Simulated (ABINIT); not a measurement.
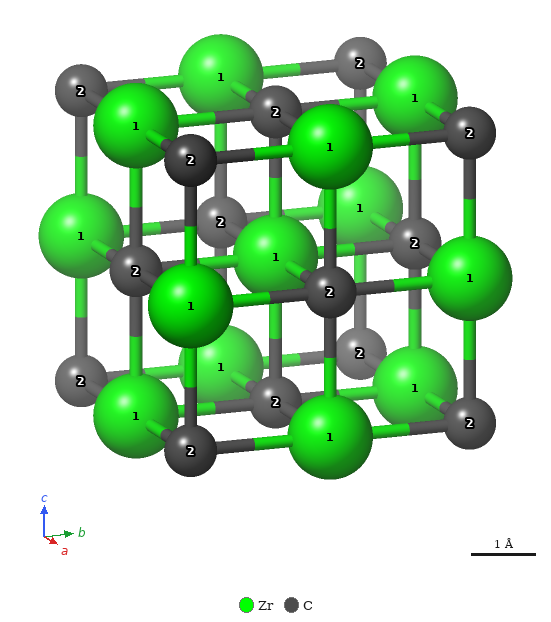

*The structure as given in the input (ball-and-stick view of the cell 4 times as large as that of the calculation, set on its symmetry axes, seen slightly off an axis; atoms are numbered from 1 in the order of the input). An atom can appear more than once, as a periodic image.*

Optical-spectrum calculation, with input and output: ZrC (part 1 of 2)

System: ZrC (2 atoms in the cell).
Method: Kohn-Sham DFT of a periodic cell, LDA, PseudoDojo NC SR LDA v0.4.1 standard, no spin polarisation (ABINIT 10.8.3).

The structure derives from an entry of the Crystallography Open Database.

**Log**
```
.Version 10.8.3 of ABINIT
 DATASET    1 : space group Fm -3 m (#225); Bravais cF (face-center cubic)
================================================================================
 Values of the parameters that define the memory need for DATASET  1.
     intxc =       0    ionmov =       0      iscf =       7    lmnmax =       6
     lnmax =       6     mgfft =      32  mpssoang =       3    mqgrid =    3001
     natom =       2  nloc_mem =       1    nspden =       1   nspinor =       1
    nsppol =       1      nsym =      48    n1xccc =    2501    ntypat =       2
    occopt =       3   xclevel =       1
       mpw =        1480          nfft =       32768          nkpt =          28
================================================================================
================================================================================

 DATASET    2 : space group Fm -3 m (#225); Bravais cF (face-center cubic)
================================================================================
 Values of the parameters that define the memory need for DATASET  2.
     intxc =       0    ionmov =       0      iscf =      -3    lmnmax =       6
     lnmax =       6     mgfft =      32  mpssoang =       3    mqgrid =    3001
     natom =       2  nloc_mem =       1    nspden =       1   nspinor =       1
    nsppol =       1      nsym =      48    n1xccc =    2501    ntypat =       2
    occopt =       3   xclevel =       1
       mpw =        1480          nfft =       32768          nkpt =          28
================================================================================
================================================================================

 DATASET    3 : space group Fm -3 m (#225); Bravais cF (face-center cubic)
================================================================================
 Values of the parameters that define the memory need for DATASET  3.
     intxc =       0    ionmov =       0      iscf =       7    lmnmax =       6
     lnmax =       6     mgfft =      32  mpssoang =       3    mqgrid =    3001
     natom =       2  nloc_mem =       1    nspden =       1   nspinor =       1
    nsppol =       1      nsym =      48    n1xccc =    2501    ntypat =       2
    occopt =       3   xclevel =       1
       mpw =        1480          nfft =       32768          nkpt =          28
================================================================================
================================================================================

--------------------------------------------------------------------------------
------------- Echo of variables that govern the present computation ------------
--------------------------------------------------------------------------------
 -outvars: echo values of preprocessed input variables --------
            acell      6.3204064883E+00  6.3204064883E+00  6.3204064883E+00 Bohr
              amu      9.12240000E+01  1.20110000E+01
             ecut      3.10000000E+01 Hartree
           getden1          0
           getden2          1
           getden3          0
           getwfk1          0
           getwfk2          0
           getwfk3          2
             iscf1          7
             iscf2         -3
             iscf3          7
              ixc           7
           jdtset        1    2    3
         kptrlatt        6   -6    6     -6    6    6     -6   -6    6
          kptrlen      5.36304275E+01
            natom           2
            nband1         12
            nband2         18
            nband3         14
           nbdbuf1          0
           nbdbuf2          4
           nbdbuf3          0
           ndtset           3
            ngfft          32      32      32
             nkpt          28
            nstep1         80
            nstep2        120
            nstep3         80
             nsym          48
           ntypat           2
           occopt           3
        optdriver1          0
        optdriver2          0
        optdriver3          8
           prtden1          1
           prtden2          0
           prtden3          1
        prtebands           0
           prteig           0
           prtevk1          0
           prtevk2          0
           prtevk3          1
            prtwf1          0
            prtwf2          1
            prtwf3          1
            rprim      0.0000000000E+00  7.0710678120E-01  7.0710678120E-01
                       7.0710678120E-01  0.0000000000E+00  7.0710678120E-01
                       7.0710678120E-01  7.0710678120E-01  0.0000000000E+00
           shiftk      5.00000000E-01  5.00000000E-01  5.00000000E-01
          spgroup         225
           tolvrs1     1.00000000E-12
           tolvrs2     0.00000000E+00
           tolvrs3     0.00000000E+00
           tolwfr1     0.00000000E+00
           tolwfr2     1.00000000E-12
           tolwfr3     0.00000000E+00
           tsmear      1.83746611E-03 Hartree
            typat      1  2
         wfk_task1          0
         wfk_task2          0
         wfk_task3          7
           xangst      2.3650000000E+00  2.3650000000E+00  2.3650000000E+00
                       0.0000000000E+00  0.0000000000E+00  0.0000000000E+00
            xcart      4.4692022878E+00  4.4692022878E+00  4.4692022878E+00
                       0.0000000000E+00  0.0000000000E+00  0.0000000000E+00
             xred      5.0000000000E-01  5.0000000000E-01  5.0000000000E-01
                       0.0000000000E+00  0.0000000000E+00  0.0000000000E+00
            znucl       40.00000    6.00000

================================================================================

 chkinp: Checking input parameters for consistency, jdtset=   1.

 chkinp: Checking input parameters for consistency, jdtset=   2.

 chkinp: Checking input parameters for consistency, jdtset=   3.

================================================================================
== DATASET  1 ==================================================================

--- !DatasetInfo
iteration_state: {dtset: 1, }
dimensions: {natom: 2, nkpt: 28, mband: 12, nsppol: 1, nspinor: 1, nspden: 1, mpw: 1480, }
cutoff_energies: {ecut:  31.0, pawecutdg:  -1.0, }
electrons: {nelect:   1.60000000E+01, charge:   0.00000000E+00, occopt:   3.00000000E+00, tsmear:   1.83746611E-03, }
meta: {optdriver: 0, ionmov: 0, optcell: 0, iscf: 7, paral_kgb: 0, }
...

 Exchange-correlation functional for the present dataset will be:
  LDA: Perdew-Wang 92 LSD fit to Ceperley-Alder data - ixc=7
  J.P.Perdew and Y.Wang, PRB 45, 13244 (1992)

 Real(R)+Recip(G) space primitive vectors, cartesian coordinates (Bohr,Bohr^-1):
 R(1)=  0.0000000  4.4692023  4.4692023  G(1)= -0.1118768  0.1118768  0.1118768
 R(2)=  4.4692023  0.0000000  4.4692023  G(2)=  0.1118768 -0.1118768  0.1118768
 R(3)=  4.4692023  4.4692023  0.0000000  G(3)=  0.1118768  0.1118768 -0.1118768
 Unit cell volume ucvol=  1.7853363E+02 bohr^3
 Angles (23,13,12)=  6.00000000E+01  6.00000000E+01  6.00000000E+01 degrees

 getcut: wavevector=  0.0000  0.0000  0.0000  ngfft=  32  32  32
         ecut(hartree)=     31.000   => boxcut(ratio)=   2.02004

--- Pseudopotential description ------------------------------------------------
- pspini: atom type   1  psp file is ./Zr.upf
  40.00000  12.00000  180309                  znucl, zion, pspdat
12 -1012 2 -1 1584                            pspcod,pspxc,lmax,lloc,mmax
     nproj     2     2     2

- pspini: atom type   2  psp file is ./C.upf
   6.00000   4.00000  180309                  znucl, zion, pspdat
12 -1012 1 -1 1234                            pspcod,pspxc,lmax,lloc,mmax
     nproj     2     2     0

   3.71618947E+02                                ecore*ucvol(ha*bohr**3)
--------------------------------------------------------------------------------

================================================================================

--- !BeginCycle
iteration_state: {dtset: 1, }
solver: {iscf: 7, nstep: 80, nline: 4, wfoptalg: 0, }
tolerances: {tolvrs: 1.00E-12, }
...

     iter   Etot(hartree)      deltaE(h)  residm     vres2
 ETOT  1  -56.578627896481    -5.658E+01 8.678E-02 6.450E+02
 ETOT  2  -56.448624029794     1.300E-01 1.228E-02 1.168E+03
 ETOT  3  -56.781568806148    -3.329E-01 5.894E-03 6.294E-01
 ETOT  4  -56.781821264649    -2.525E-04 1.066E-02 3.933E-01
 ETOT  5  -56.781797752929     2.351E-05 1.904E-03 4.610E-01
 ETOT  6  -56.781924429810    -1.267E-04 3.715E-03 6.821E-02
 ETOT  7  -56.781947197530    -2.277E-05 3.009E-04 1.304E-04
 ETOT  8  -56.781947243983    -4.645E-08 4.645E-04 7.319E-06
 ETOT  9  -56.781947246114    -2.131E-09 1.170E-04 3.307E-07
 ETOT 10  -56.781947246182    -6.788E-11 2.047E-04 8.809E-09
 ETOT 11  -56.781947246182    -3.482E-13 6.287E-05 2.921E-11
 ETOT 12  -56.781947246183    -4.690E-13 1.096E-04 1.131E-11
 ETOT 13  -56.781947246183    -2.771E-13 3.208E-05 5.316E-14

 At SCF step   13       vres2   =  5.32E-14 < tolvrs=  1.00E-12 =>converged.

 Cartesian components of stress tensor (hartree/bohr^3)
  sigma(1 1)=  4.59222215E-04  sigma(3 2)=  0.00000000E+00
  sigma(2 2)=  4.59222215E-04  sigma(3 1)=  0.00000000E+00
  sigma(3 3)=  4.59222215E-04  sigma(2 1)=  0.00000000E+00

--- !ResultsGS
iteration_state: {dtset: 1, }
comment   : Summary of ground state results
lattice_vectors:
- [  0.0000000,   4.4692023,   4.4692023, ]
- [  4.4692023,   0.0000000,   4.4692023, ]
- [  4.4692023,   4.4692023,   0.0000000, ]
lattice_lengths: [   6.32041,    6.32041,    6.32041, ]
lattice_angles: [ 60.000,  60.000,  60.000, ] # degrees, (23, 13, 12)
lattice_volume:   1.7853363E+02
convergence: {deltae: -2.771E-13, res2:  5.316E-14, residm:  3.208E-05, diffor: null, }
etotal    :  -5.67819472E+01
entropy   :   0.00000000E+00
fermie    :   4.00314655E-01
cartesian_stress_tensor: # hartree/bohr^3
- [  4.59222215E-04,   0.00000000E+00,   0.00000000E+00, ]
- [  0.00000000E+00,   4.59222215E-04,   0.00000000E+00, ]
- [  0.00000000E+00,   0.00000000E+00,   4.59222215E-04, ]
pressure_GPa:  -1.3511E+01
xred      :
- [  5.0000E-01,   5.0000E-01,   5.0000E-01, Zr]
- [  0.0000E+00,   0.0000E+00,   0.0000E+00,  C]
cartesian_forces: # hartree/bohr
- [ -0.00000000E+00,  -0.00000000E+00,  -0.00000000E+00, ]
- [ -0.00000000E+00,  -0.00000000E+00,  -0.00000000E+00, ]
force_length_stats: {min:   0.00000000E+00, max:   0.00000000E+00, mean:   0.00000000E+00, }
...

 Integrated electronic density in atomic spheres:
 ------------------------------------------------
 Atom  Sphere_radius  Integrated_density
    1        2.00000          8.35019158
    2        2.00000          3.75795724
================================================================================

 ----iterations are completed or convergence reached----

 Mean square residual over all n,k,spin=   10.294E-08; max=  32.075E-06
 reduced coordinates (array xred) for    2 atoms
       0.500000000000      0.500000000000      0.500000000000
       0.000000000000      0.000000000000      0.000000000000
 rms dE/dt=  0.0000E+00; max dE/dt=  0.0000E+00; dE/dt below (all hartree)
    1       0.000000000000      0.000000000000      0.000000000000
    2       0.000000000000      0.000000000000      0.000000000000

 cartesian coordinates (angstrom) at end:
    1      2.36500000003625     2.36500000003625     2.36500000003625
    2      0.00000000000000     0.00000000000000     0.00000000000000
```
